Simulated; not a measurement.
**Ti: single-point calculation (part 1 of 2)**

System: Ti (slab, 23 atoms in the cell).
Method: DFT PBE, scalar-relativistic, plane waves, PAW, no spin polarisation.

The structure derives from a Materials Project entry. It belongs to a series of runs on one base structure; here: Ti vacancy. Figures and captions count atoms from 1; the log counts them from 0 in places.

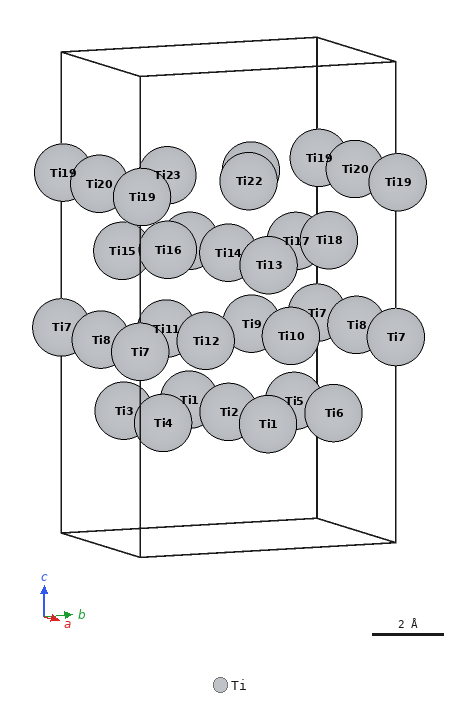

The input geometry (spheres-only view of the cell of the calculation, with the vacuum cut short, seen slightly off an axis; atoms are numbered from 1 in the order of the input).

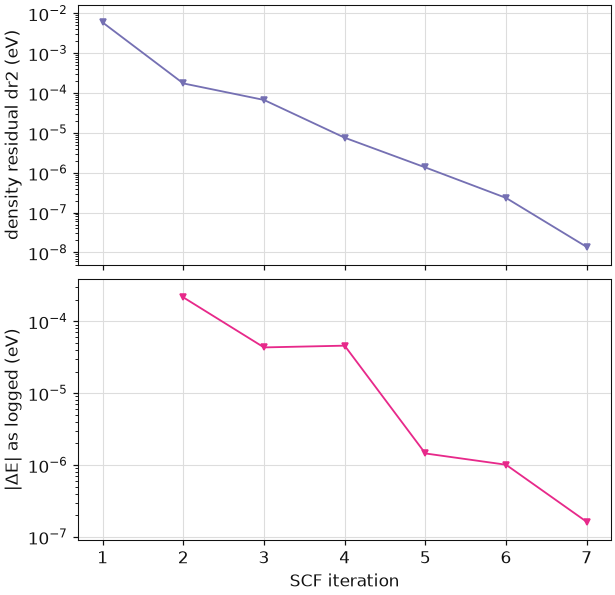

Convergence of the self-consistent field: density residual dr2 and size of the energy change against the SCF iteration. The residual falls at every step.

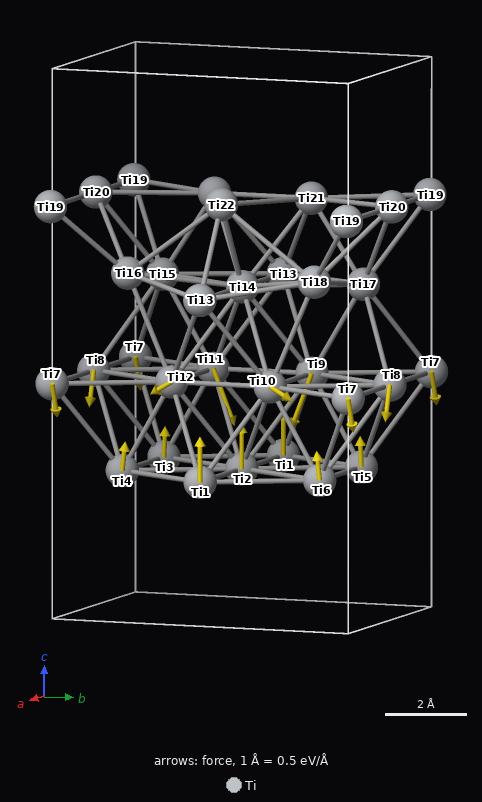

Forces on the atoms as yellow arrows (ball-and-stick view of the cell of the calculation, with the vacuum cut short, seen slightly off an axis; atoms are numbered from 1 in the order of the input); the smallest are left out. The largest act on Ti9, Ti11 (0.76 eV/Å); Ti1, Ti2 (0.57 eV/Å); Ti7, Ti8 (0.48 eV/Å); Ti3, Ti5 (0.39 eV/Å), among others. The geometry is not a stationary point of this energy.

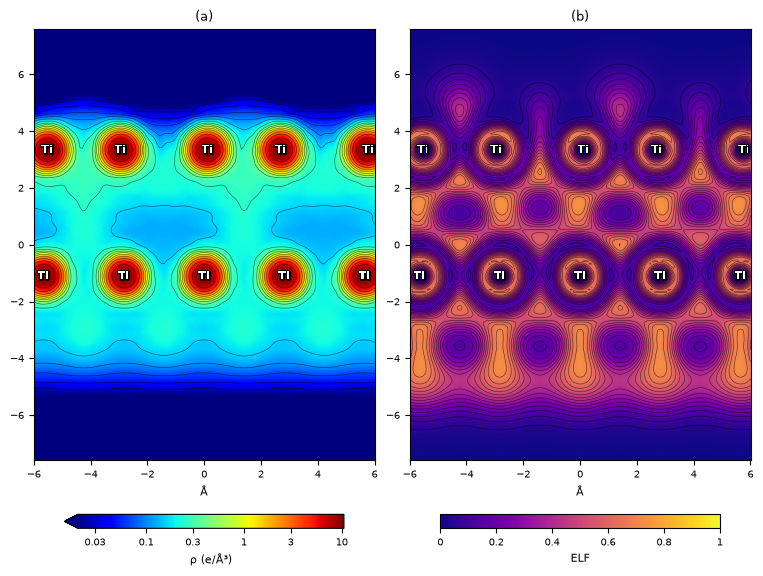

(a) valence pseudo-density; (b) ELF on the (010) plane of the calculation cell, a cut from vacuum to vacuum. The section cuts through Ti sites. Ti–Ti (2.58 Å): the density is about 0.26 e/Å³ at the midpoint; the ELF is about 0.10 at the midpoint (no localised pair between them). Ti–Ti (2.83 Å): ρ at the midpoint is about 0.19 e/Å³; the ELF is about 0.15 at the midpoint (no localised pair between them). The density dies away to nearly zero in the vacuum. The strong features right at Ti lie inside the PAW spheres (semicore, d or f shells) and say nothing about bonding. The fields are those of the smooth PAW valence density.

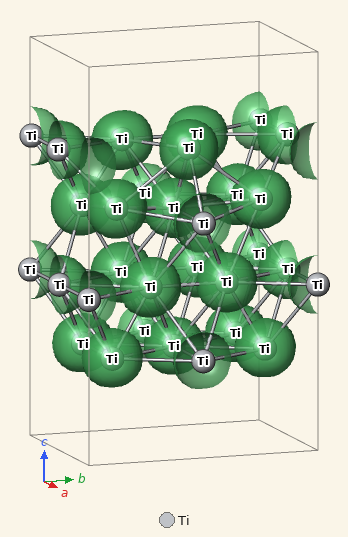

Isosurface of the valence electron density at 0.4 e/Å³ (green), seen slightly off an axis. Sticks mark near contacts. At this value the density breaks into separate islands; it holds about 75 % of the electrons treated as valence (semicore included). It is pinched off along the Ti–Ti (2.51 Å), Ti–Ti (2.58 Å), Ti–Ti (2.64 Å) and Ti–Ti (2.68 Å) contacts. On the grid the lowest density along these lines, outside the cores, is 0.28 e/Å³ (Ti–Ti, 2.51 Å), 0.25 e/Å³ (Ti–Ti, 2.58 Å), 0.24 e/Å³ (Ti–Ti, 2.64 Å) and 0.19 e/Å³ (Ti–Ti, 2.68 Å).

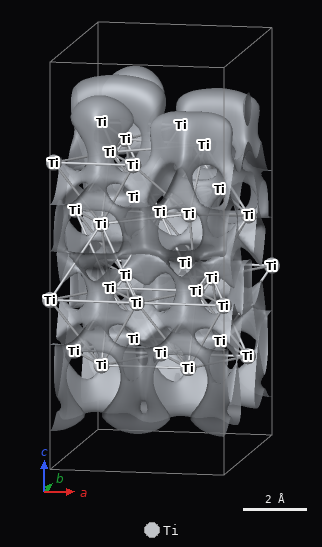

Isosurface of the ELF at 0.45 (grey), seen slightly off an axis. Only the valence region is drawn (cores and ρ < 0.01 e/Å³ removed). Sticks mark near contacts. The ELF exceeds this value in sheets that run through the cell in two directions, counted in one cell of 23 atoms. Counts are for one cell; the picture repeats the cell along the surface.  Values along the shortest contacts: Ti–Ti (2.51 Å): the ELF is about 0.10 at the midpoint (no shared electron pair). Ti–Ti (2.58 Å): the ELF is about 0.10 at the midpoint (no localised pair between them).

These pictures come from the run below.

### Input file
```yaml
crystal:
  lattice:
    - [5.65248854, 0.0, 0.0]
    - [0.0, 7.91092526, 0.0]
    - [0.0, 0.0, 26.8510621143]
  atoms:
    - { symbol: Ti, position: [0.0, 0.5, 0.3724247465] }
    - { symbol: Ti, position: [0.5, 0.5, 0.3724247465] }
    - { symbol: Ti, position: [0.25, 0.16666667, 0.3724247465] }
    - { symbol: Ti, position: [0.75, 0.16666667, 0.3724247465] }
    - { symbol: Ti, position: [0.25, 0.83333333, 0.3724247465] }
    - { symbol: Ti, position: [0.75, 0.83333333, 0.3724247465] }
    - { symbol: Ti, position: [0.0, 0.0, 0.4574749155] }
    - { symbol: Ti, position: [0.5, 0.0, 0.4574749155] }
    - { symbol: Ti, position: [0.25, 0.66666667, 0.4574749155] }
    - { symbol: Ti, position: [0.75, 0.66666667, 0.4574749155] }
    - { symbol: Ti, position: [0.25, 0.33333333, 0.4574749155] }
    - { symbol: Ti, position: [0.75, 0.33333333, 0.4574749155] }
    - { symbol: Ti, position: [0.0053345628, 0.500658573, 0.5422350692] }
    - { symbol: Ti, position: [0.4946654372, 0.500658573, 0.5422350692] }
    - { symbol: Ti, position: [0.25, 0.1614350857, 0.5432150994] }
    - { symbol: Ti, position: [0.75, 0.185271079, 0.5570023575] }
    - { symbol: Ti, position: [0.25, 0.8399998619, 0.5431344348] }
    - { symbol: Ti, position: [0.75, 0.8154214569, 0.5572536161] }
    - { symbol: Ti, position: [0.0215981481, 0.0005454276, 0.6233192618] }
    - { symbol: Ti, position: [0.4784018519, 0.0005454276, 0.6233192618] }
    - { symbol: Ti, position: [0.25, 0.6645217385, 0.6210110769] }
    - { symbol: Ti, position: [0.75, 0.5012077856, 0.6252880016] }
    - { symbol: Ti, position: [0.25, 0.3374465626, 0.6211258645] }
basis:
  ecutwfc: 420.0
  fft_grid_basis: typed
kpoints:
  mp_grid: { grid: [11, 8, 1] }
hamiltonian:
  xc: pbe
  pseudopotentials: { kind: paw }
scf:
  occupations: { method: gaussian, width: 0.1 }
output:
  forces: true
  eigenvalues: true
  band_densities:
    - { e_range: [-2.0, -1.0] }
    - { e_range: [-1.0, -0.5] }
    - { e_range: [-0.5, -0.25] }
    - { e_range: [-0.25, 0.0] }
    - { e_range: [0.0, 0.25] }
    - { e_range: [0.25, 0.5] }
    - { e_range: [0.5, 1.0] }
    - { e_range: [1.0, 1.5] }
  band_residual_tolerance: 1.0e-05
  write_potential: true
  elf: true
  write_density: true
  volumetric_format: npy
efield:
  axis: 3
  dipole_correction: true
  ramp_width: 0.04
checkpoint:
  read: start.run
  write: ck
  compress: false
  write_wavefunctions: false
  write_every: 100000
```

Launch command:
```bash
dft run input.yaml --threads 4 --pin off --max-ram 8847MiB --backend cpu --events-out ev --progress --plain --runs-dir out
```

### Log
```
Engine: dft, aarch64-unknown-linux-gnu
Pseudopotentials: kind: paw
Pseudopotential: Ti, paw, valence charge 12, recommended cutoff 420 eV (normal), Ti.paw
Functional definition: PBE
  parameter kappa = 0.804
  parameter beta = 0.06672455060314922
  exchange = pbe_x(kappa = kappa, mu = beta*pi^2/3)
  correlation = pbe_c(beta = beta)
Crystal: 23 atoms, lattice volume = 1200.683 Å³
Basis set: ecut = 420 eV, 23469 PW (Γ), exchange–correlation on 80×108×360 points (8 copies of the dense FFT grid, shifted against one another)
Bands: 166, of which v1, the nominal top of the filled ones, is band 138 counted from 1 (137 counted from 0)
Symmetry: 2 space group operations
Space group: Pm (ITA 6), of the structure as read, at distance tolerance 1.1e-4 Å
k-points: 30 of 88 (time reversal used)
Non-local potential: Ti, projectors of the file, l = 0: 3, l = 1: 2, l = 2: 3, l = 3: 1
PAW form: soft (Blöchl's): semilocal exchange-correlation on the pseudo side does not see the compensation charge
PAW one-centre angular grid: Ti, 590 points (default); XC on 64 Gauss nodes
Initial density: read from a saved state, or passed on in memory by an earlier SCF of this step, an earlier step, the calling program or the single point that the run made first
Initial wavefunctions: pseudopotential atomic-orbital guess
Functional: x = pbe(κ = 0.804, μ = 0.2195149727645171), c = pbe(β = 0.06672455060314922)
iter 1 solved again at ethr=2.44e-6 eV; its pass at ethr=3.10e-3 eV (dr2=6.72e-3 eV) is discarded
SCF iter   1: F=—  HF=-57480.690154 eV  |F-HF|=—  |Δ(HF+E_count)|=         —  Δρ=2.44e-4  dr2=5.88e-3  ethr=2.44e-6  p=0.126 e·Å  D=1.90e-2 V/Å  ΔV_dip=-0.51 eV  dr2_dipole=2.05e-3  V_vac-E_F(+/−)=3.85/4.36 eV  ⟨swp⟩=6.5  Hψ=38566  notcnv=0
efield: sawtooth ramp at fractional position 0.9800 (handed on by an earlier solve), width 0.0400; the density the first Hamiltonian is built on has a dipole p = 0.126 e·Å; the dipole correction subtracts the counter field D = 1.90e-2 V/Å, which shifts the + side's vacuum level by -0.51 eV against the − side's; the planar-averaged density in the ramp window peaks in size at 1.3e-6 e/Å³
preconditioner: auto → LDOS  [metal: Δε(μ)=0.001 eV  Ē_g=2.122 eV  σ=0.100 eV  W_gap=0.01  n_scr=196 (ndim 8)  ℏωp=10.3 eV  f_vac=0.593  D(μ)=38.09/eV (n_scr^D=278)  β→1.0]
SCF iter   2: F=—  HF=-57480.689938 eV  |F-HF|=—  |Δ(HF+E_count)|=   2.16e-4  Δρ=1.13e-4  dr2=1.74e-4  ethr=2.13e-6  p=0.128 e·Å  D=1.92e-2 V/Å  ΔV_dip=-0.52 eV  dr2_dipole=8.31e-8  V_vac-E_F(+/−)=3.85/4.37 eV  ⟨swp⟩=1.0  Hψ=4980  notcnv=0
SCF iter   3: F=—  HF=-57480.689982 eV  |F-HF|=—  |Δ(HF+E_count)|=   4.34e-5  Δρ=5.14e-5  dr2=6.70e-5  ethr=6.29e-8  p=0.128 e·Å  D=1.93e-2 V/Å  ΔV_dip=-0.52 eV  dr2_dipole=5.18e-6  V_vac-E_F(+/−)=3.85/4.37 eV  ⟨swp⟩=2.4  Hψ=6422  notcnv=0
SCF iter   4: F=—  HF=-57480.689936 eV  |F-HF|=—  |Δ(HF+E_count)|=   4.59e-5  Δρ=1.98e-5  dr2=7.57e-6  ethr=2.43e-8  p=0.128 e·Å  D=1.93e-2 V/Å  ΔV_dip=-0.52 eV  dr2_dipole=8.00e-7  V_vac-E_F(+/−)=3.85/4.37 eV  ⟨swp⟩=2.0  Hψ=5882  notcnv=0
SCF iter   5: F=—  HF=-57480.689937 eV  |F-HF|=—  |Δ(HF+E_count)|=   1.45e-6  Δρ=9.28e-6  dr2=1.36e-6  ethr=2.74e-9  p=0.128 e·Å  D=1.93e-2 V/Å  ΔV_dip=-0.52 eV  dr2_dipole=1.35e-7  V_vac-E_F(+/−)=3.85/4.37 eV  ⟨swp⟩=2.6  Hψ=6414  notcnv=0
SCF iter   6: F=—  HF=-57480.689938 eV  |F-HF|=—  |Δ(HF+E_count)|=   1.01e-6  Δρ=3.57e-6  dr2=2.34e-7  ethr=4.93e-10  p=0.128 e·Å  D=1.93e-2 V/Å  ΔV_dip=-0.52 eV  dr2_dipole=1.13e-11  V_vac-E_F(+/−)=3.85/4.37 eV  ⟨swp⟩=2.4  Hψ=6425  notcnv=0
SCF iter   7: F=-57480.689939 eV  HF=-57480.689938 eV  |F-HF|=4.48e-8  |Δ(HF+E_count)|=   1.62e-7  Δρ=1.03e-6  dr2=1.38e-8  ethr=3.62e-11  p=0.128 e·Å  D=1.93e-2 V/Å  ΔV_dip=-0.52 eV  dr2_dipole=4.30e-10  V_vac-E_F(+/−)=3.85/4.37 eV  ⟨swp⟩=29.8  Hψ=40080  notcnv=0
SCF 1 converged in 7 iterations: F = -57480.689939 eV  dr2 = 1.38e-8
  greatest PAW one-centre occupation: 0.999 electrons in one spin orbital (limit 2), on the Ti atom at site 13 (counted from 0), in its partial waves of l = 0
NSCF: frozen V_eff on 30 k-points
efield: sawtooth ramp at fractional position 0.9800 (kept from the solve that this one continues, or follows in the run), width 0.0400; the density the first Hamiltonian is built on has a dipole p = 0.128 e·Å; the dipole correction subtracts the counter field D = 1.93e-2 V/Å, which shifts the + side's vacuum level by -0.52 eV against the − side's; the planar-averaged density in the ramp window peaks in size at 1.3e-6 e/Å³
WARN: The input density's exchange-correlation potential varies sharply where the density is thin. Do not read a vacuum level from v_tot or v_xc, or from such a field of the output density. On a cell that repeats whose density bears no net charge and no dipole along the vacuum's axis use v_es (v_loc + v_h of the components); under efield.dipole_correction with no amplitude use v_es + v_field, which holds any external_charges[].barrier, or the levels of the report's work_function block, which leave it out; under a non-zero efield.amplitude the vacuum is tilted and has no level; on a cell that repeats and bears such a dipole with no correction it is tilted too, and efield.dipole_correction with no amplitude gives each side of its ramp a level where efield: is served; in a cell that repeats whose density bears a net charge (total_charge, or a fill off its count) it is curved and has none; of a slab under crystal.periodic whose density bears no net charge use v_es, which has a level on each side, short of where the two are joined; of another it falls or rises all the way out and has none; of a slab beside external_charges read slab_vacuum_level instead, which it has where they leave it neutral. The grid or the basis barely resolves most such structure, and the values can differ between equally converged runs; as a rule a tighter scf.convergence.dr2_threshold does not remove it. Where the density itself ripples (under the LDA too) a higher basis.ecutwfc lessens it. The files hold the spikes' plane waves up to the density's cutoff. Files: v_tot and the like, and their columns of v_z.tsv (output.write_potential); v_xc and the like, and their columns of v_comp_z.tsv (output.write_potential_components); where files of the output density stand in their place, no point of their own thin density is over the threshold below, and this is of outcome.potential() and, of a run that writes arrays (npy), the arrays of these names. Measured: with its Gaussian average of σ = 0.25 Å subtracted twice, the exchange-correlation potential is over 0.1 eV at 4 of the grid points where the equally averaged density (valence and model cores) is under 1e-3 e/Å³, and 0.110 eV at the most among them, at an averaged density of 8.0e-8 e/Å³. See output.write_potential in the manual, Limitations
SCF converged after 7 iterations
Free energy (F): -57480.689939 eV
Harris-Foulkes:  -57480.689938 eV  (|F-HF|=4.48e-8)
Internal energy: -57480.499503 eV  (E = F + TS)
E sigma→0 (E₀):  -57480.594721 eV
Entropy (-TS):   -0.190435 eV (-8.280 meV/atom)
Fermi energy:    1.799159 eV
Dipole field:    D = 0.019334 V/Å  (p = 0.128287 e·Å, saw-weighted, corrected)
Work function:   Φ+ = 3.8493 eV   Φ− = 4.3684 eV
Levels:          The Fermi level and band energies are counted from a zero that moves with the ramp; work functions are not
```

Run time: the run behind this (23 atoms in its input) took 15 min (wall time) on 4 threads of Arm Neoverse V1, with a peak memory of 7.3 GiB. The host was shared, and the program was a development build.
